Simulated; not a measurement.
Single-point calculation, with input and output: Ti2Al2B

System: Ti2Al2B (slab, 5 atoms in the cell).
Method: DFT, PBEsol, plane waves, PAW, no spin polarisation.

The structure derives from an entry of the Crystallography Open Database. Figures and captions count atoms from 1; the log counts them from 0 in places.

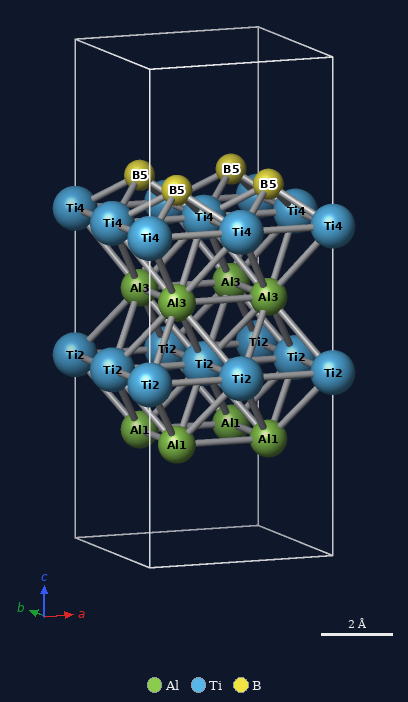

The structure (ball-and-stick view of the 2 × 2 repeat of the cell, with the vacuum cut short, seen slightly off an axis; atoms are numbered from 1 in the order of the input). An atom can appear more than once, as a periodic image. Near neighbours in the periodic cell (some may lie outside the picture): Al has 4 Al at 2.80 Å and 4 Ti at 2.83 Å; Ti has 8 Al at 2.83 to 2.84 Å and 4 Ti at 2.80 Å; Al has 4 Al at 2.80 Å and 8 Ti at 2.84 to 2.92 Å; Ti has 4 Al at 2.92 Å, 4 B at 2.25 Å and 4 Ti at 2.80 Å; B has 4 Ti at 2.25 Å.

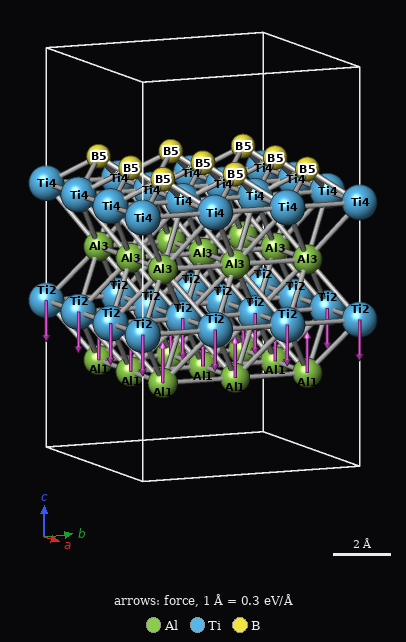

Forces on the atoms as pink arrows (ball-and-stick view of the 3 × 3 repeat of the cell, with the vacuum cut short, seen slightly off an axis; atoms are numbered from 1 in the order of the input); the smallest are left out. The largest act on Al1 (0.45 eV/Å); Ti2 (0.45 eV/Å). The geometry is not a stationary point of this energy.

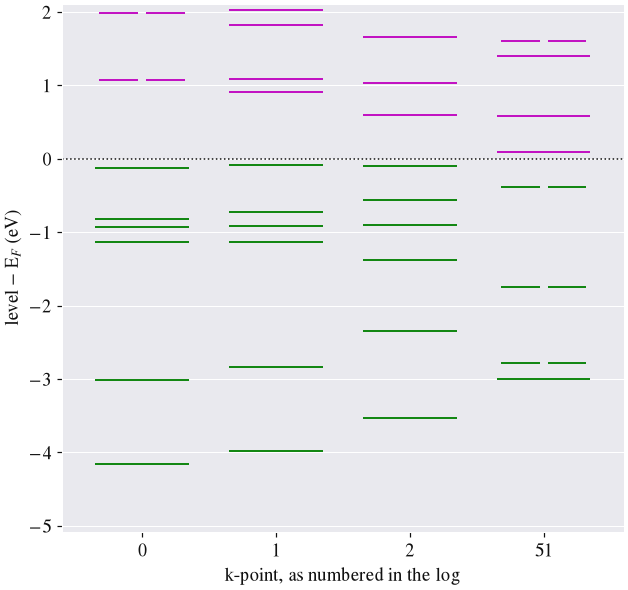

Kohn–Sham levels near the Fermi level (dotted) at the few k-points that the log prints; levels within 0.02 eV of each other stand side by side. The system is metallic on the full mesh.

These pictures come from the run below.

The input:
```yaml
crystal:
  lattice:
    - [2.7951585984, 0.0, 0.0]
    - [0.0, 2.7951585984, 0.0]
    - [0.0, 0.0, 25.0581107128]
  atoms:
    - { symbol: Al, position: [0.5, 0.5, 0.339211527] }
    - { symbol: Ti, position: [0.0, 0.0, 0.4197990167] }
    - { symbol: Al, position: [0.5, 0.5, 0.5014270201] }
    - { symbol: Ti, position: [0.0, 0.0, 0.5873292283] }
    - { symbol: B, position: [0.5, 0.5, 0.6302707701] }
  symmetry: { detect: false }
basis:
  ecutwfc: 420
kpoints:
  mp_grid: { grid: [10, 10, 1] }
hamiltonian:
  xc: pbesol
scf:
  occupations: { method: gaussian, width: 0.1 }
output:
  forces: true
  eigenvalues: true
efield:
  axis: 3
  dipole_correction: true
  ramp_width: 0.04
```

Command:
```bash
dft run input.yaml --threads 2 --pin off --max-ram 5120MiB --backend cpu --events-out ev --progress --plain --runs-dir out
```

Output:
```
Engine: dft, aarch64-unknown-linux-gnu
Pseudopotentials: kind: paw
Pseudopotential: Al, paw, valence charge 3, recommended cutoff 420 eV (normal), Al.paw
Pseudopotential: Ti, paw, valence charge 12, recommended cutoff 420 eV (normal), Ti.paw
Pseudopotential: B, paw, valence charge 3, recommended cutoff 420 eV (normal), B.paw
Functional definition: PBEsol
  exchange = pbesol_x
  correlation = pbesol_c
Crystal: 5 atoms, lattice volume = 195.777 Å³
Basis set: ecut = 420 eV, 3871 PW (Γ), exchange–correlation on 40×40×360 points (8 copies of the dense FFT grid, shifted against one another)
Bands: 22, of which v1, the nominal top of the filled ones, is band 17 counted from 1 (16 counted from 0)
Symmetry: 1 space group operations
k-points: 52 of 100 (time reversal used)
Non-local potential: Al, projectors of the file, l = 0: 2, l = 1: 2, l = 2: 1
Non-local potential: Ti, projectors of the file, l = 0: 3, l = 1: 2, l = 2: 3, l = 3: 1
Non-local potential: B, projectors of the file, l = 0: 2, l = 1: 2, l = 2: 1
PAW form: soft (Blöchl's): semilocal exchange-correlation on the pseudo side does not see the compensation charge
PAW frozen core: Al, regenerated for the run's functional, and the local potential with it (the file was generated under x = pbe(κ = 0.804, μ = 0.2195149727645171), c = pbe(β = 0.06672455060314922))
PAW frozen core: Ti, regenerated for the run's functional, and the local potential with it (the file was generated under x = pbe(κ = 0.804, μ = 0.2195149727645171), c = pbe(β = 0.06672455060314922))
PAW frozen core: B, regenerated for the run's functional, and the local potential with it (the file was generated under x = pbe(κ = 0.804, μ = 0.2195149727645171), c = pbe(β = 0.06672455060314922))
PAW one-centre angular grid: Al, 110 points (default); XC on 64 Gauss nodes
PAW one-centre angular grid: Ti, 590 points (default); XC on 64 Gauss nodes
PAW one-centre angular grid: B, 110 points (default); XC on 64 Gauss nodes
Initial density: superposition of atomic densities (neutral atoms: chi_scale 0, normalization atom), corrected by the library's trained network
Initial wavefunctions: pseudopotential atomic-orbital guess
Functional: x = pbesol(κ = 0.804, μ = 0.12345679012345678), c = pbesol(β = 0.046)
SCF iter   1: F=—  HF=-6148.451375 eV  |F-HF|=—  |Δ(HF+E_count)|=         —  Δρ=6.12e-3  dr2=3.24e-1  ethr=1.77e-3  p=0.004 e·Å  D=3.41e-3 V/Å  ΔV_dip=-0.09 eV  dr2_dipole=5.69e-3  V_vac-E_F(+/−)=4.36/4.45 eV  ⟨swp⟩=7.8  Hψ=6219  notcnv=0
efield: sawtooth ramp at fractional position 0.9647 (placed from the atoms, in the widest stretch of the axis that holds none; the zero of the levels goes with the place), width 0.0400; the density the first Hamiltonian is built on has a dipole p = 0.004 e·Å; the dipole correction subtracts the counter field D = 3.41e-3 V/Å, which shifts the + side's vacuum level by -0.09 eV against the − side's; the planar-averaged density in the ramp window peaks in size at 9.1e-6 e/Å³
preconditioner: auto → LDOS  [metal: Δε(μ)=0.058 eV  Ē_g=4.432 eV  σ=0.100 eV  W_gap=0.30  n_scr=16 (ndim 8)  ℏωp=10.9 eV  f_vac=0.557  D(μ)=4.33/eV (n_scr^D=14)  β→1.0]
SCF iter   2: F=—  HF=-6148.417011 eV  |F-HF|=—  |Δ(HF+E_count)|=   3.44e-2  Δρ=2.77e-3  dr2=2.78e-2  ethr=9.82e-4  p=-0.030 e·Å  D=-2.75e-2 V/Å  ΔV_dip=0.69 eV  dr2_dipole=3.09e-3  V_vac-E_F(+/−)=5.04/4.35 eV  ⟨swp⟩=2.7  Hψ=2109  notcnv=0  defer=27
SCF iter   3: F=—  HF=-6148.416129 eV  |F-HF|=—  |Δ(HF+E_count)|=   8.82e-4  Δρ=7.84e-4  dr2=4.56e-3  ethr=8.43e-5  p=-0.029 e·Å  D=-2.69e-2 V/Å  ΔV_dip=0.67 eV  dr2_dipole=6.81e-5  V_vac-E_F(+/−)=5.00/4.33 eV  ⟨swp⟩=2.2  Hψ=1771  notcnv=0  defer=27
SCF iter   4: F=—  HF=-6148.415703 eV  |F-HF|=—  |Δ(HF+E_count)|=   4.26e-4  Δρ=2.93e-4  dr2=9.05e-4  ethr=1.38e-5  p=-0.031 e·Å  D=-2.89e-2 V/Å  ΔV_dip=0.72 eV  dr2_dipole=1.84e-5  V_vac-E_F(+/−)=5.03/4.30 eV  ⟨swp⟩=2.2  Hψ=1499  notcnv=0  defer=27
SCF iter   5: F=—  HF=-6148.415639 eV  |F-HF|=—  |Δ(HF+E_count)|=   6.45e-5  Δρ=6.85e-5  dr2=4.99e-5  ethr=2.74e-6  p=-0.033 e·Å  D=-3.01e-2 V/Å  ΔV_dip=0.75 eV  dr2_dipole=1.60e-5  V_vac-E_F(+/−)=5.04/4.29 eV  ⟨swp⟩=2.1  Hψ=1440  notcnv=0  defer=27
SCF iter   6: F=—  HF=-6148.415610 eV  |F-HF|=—  |Δ(HF+E_count)|=   2.90e-5  Δρ=2.19e-5  dr2=4.68e-6  ethr=1.51e-7  p=-0.033 e·Å  D=-3.06e-2 V/Å  ΔV_dip=0.77 eV  dr2_dipole=2.29e-6  V_vac-E_F(+/−)=5.05/4.28 eV  ⟨swp⟩=2.4  Hψ=1722  notcnv=0  defer=27
SCF iter   7: F=—  HF=-6148.415611 eV  |F-HF|=—  |Δ(HF+E_count)|=   8.35e-7  Δρ=1.34e-5  dr2=5.60e-7  ethr=1.42e-8  p=-0.033 e·Å  D=-3.08e-2 V/Å  ΔV_dip=0.77 eV  dr2_dipole=2.13e-8  V_vac-E_F(+/−)=5.05/4.28 eV  ⟨swp⟩=2.3  Hψ=1588  notcnv=0  defer=27
SCF iter   8: F=-6148.415611 eV  HF=-6148.415611 eV  |F-HF|=3.63e-8  |Δ(HF+E_count)|=   5.16e-8  Δρ=3.50e-6  dr2=7.85e-8  ethr=3.03e-10  p=-0.033 e·Å  D=-3.09e-2 V/Å  ΔV_dip=0.77 eV  dr2_dipole=1.67e-10  V_vac-E_F(+/−)=5.05/4.27 eV  ⟨swp⟩=10.1  Hψ=5713  notcnv=0
SCF 1 converged in 8 iterations: F = -6148.415611 eV  dr2 = 7.85e-8
  greatest PAW one-centre occupation: 0.999 electrons in one spin orbital (limit 2), on the Ti atom at site 3 (counted from 0), in its partial waves of l = 0
SCF converged after 8 iterations
Free energy (F): -6148.415611 eV
Harris-Foulkes:  -6148.415611 eV  (|F-HF|=3.63e-8)
Internal energy: -6148.393427 eV  (E = F + TS)
E sigma→0 (E₀):  -6148.404519 eV
Entropy (-TS):   -0.022184 eV (-4.437 meV/atom)
Fermi energy:    1.115266 eV
Dipole field:    D = -0.030861 V/Å  (p = -0.033390 e·Å, saw-weighted, corrected)
Work function:   Φ+ = 5.0474 eV   Φ− = 4.2741 eV
Levels:          The Fermi level and band energies are counted from a zero that moves with the ramp; work functions are not
--- Per-component energies (eV) ---
  E_band       = -635.764033
  E_kinetic    = 633.276362
  E_local      = -25562.722288  (includes V_loc(G=0)·N_el)
  E_nonlocal   = 52.935853
  E_hartree    = 12464.201995
  E_xc         = -301.707781
  E_vxc        = -336.222170  (∫ρ·V_xc dr)
  E_paw        = -3030.534263  (= ΣΔE_a)
  E_vpaw       = -351.804687  (= ΣTr[D̂ρ^β])
  E_aug_tail   = 0.000237  (compensation charges beyond the density's cutoff)
  E_efield     = 0.000515  (sawtooth field / dipole correction)
  E_vefield    = 0.389093  (∫n·V_field dr)
  E_ewald      = 9595.824184
  E_core_change = 0.331758  (= ΣΔE_core)
  E_smearing   = -0.022184  (= −TS)
  E_closure    = -0.000000  (closes the sum)
  Σ components = -6148.415611   (vs F -6148.415611, Δ=0.00e0)
--- Forces (eV/Å), atoms counted from 1 ---
  atom   1  Al     0.00000002    -0.00000001     0.45240010
  atom   2  Ti    -0.00000001    -0.00000008    -0.45143018
  atom   3  Al     0.00000003    -0.00000003     0.01438666
  atom   4  Ti    -0.00000004    -0.00000006    -0.01573584
  atom   5  B     -0.00000003    -0.00000010     0.00026312
  max |Σ_I F_I| component: 1.16e-4 eV/Å
--- Band table (eV; the first three rows and the last of 52) ---
  k-point 0: bands = ["-55.2991", "-55.2754", "-31.8310", "-31.7984", "-31.3719", "-31.3719", "-31.2952", "-31.2952", "-8.1092", "-7.2090", "-6.3704", "-3.0412", "-1.8970", "-0.0189", "0.1895", "0.2960", "0.9898", "2.1841", "2.1841", "3.0993", "3.0993", "4.1805"]
  k-point 1: bands = ["-55.2924", "-55.2691", "-31.8245", "-31.7917", "-31.4280", "-31.3666", "-31.3471", "-31.2907", "-7.9108", "-7.0226", "-6.2254", "-2.8723", "-1.7215", "-0.0199", "0.1962", "0.3885", "1.0306", "2.0285", "2.2017", "2.9327", "3.1374", "3.8526"]
  k-point 2: bands = ["-55.2749", "-55.2525", "-31.8077", "-31.7742", "-31.5731", "-31.4817", "-31.3526", "-31.2789", "-7.3339", "-6.4809", "-5.8018", "-2.4112", "-1.2295", "-0.2655", "0.2060", "0.5505", "1.0111", "1.7101", "2.1452", "2.7715", "3.2261", "3.3894"]
  k-point 51: bands = ["-55.1614", "-55.1448", "-31.8489", "-31.8489", "-31.7479", "-31.7479", "-31.7022", "-31.6596", "-4.6145", "-1.8845", "-1.6709", "-1.6709", "-0.6342", "-0.6342", "0.7234", "0.7234", "1.2096", "1.7026", "2.5117", "2.7208", "2.7208", "3.2770"]
```

Results in brief:

| quantity | value |
| --- | --- |
| outcome | converged |
| electrons treated | 33 |
| free energy | −6148.4156 eV |
| Fermi energy | 1.115 eV |
| gap on the k-point mesh | none (metallic) |
| largest force (length of the vector) | 0.452 eV/Å |
| hardware | 2 threads of Arm Neoverse V1, 24 GiB of memory available, shared host |
| wall time | 9.1 s (CPU time 18 s) |
| peak memory | 0.48 GiB |

Remarks:

Settings chosen away from the usual ones: crystal.symmetry set to {"detect": false}.
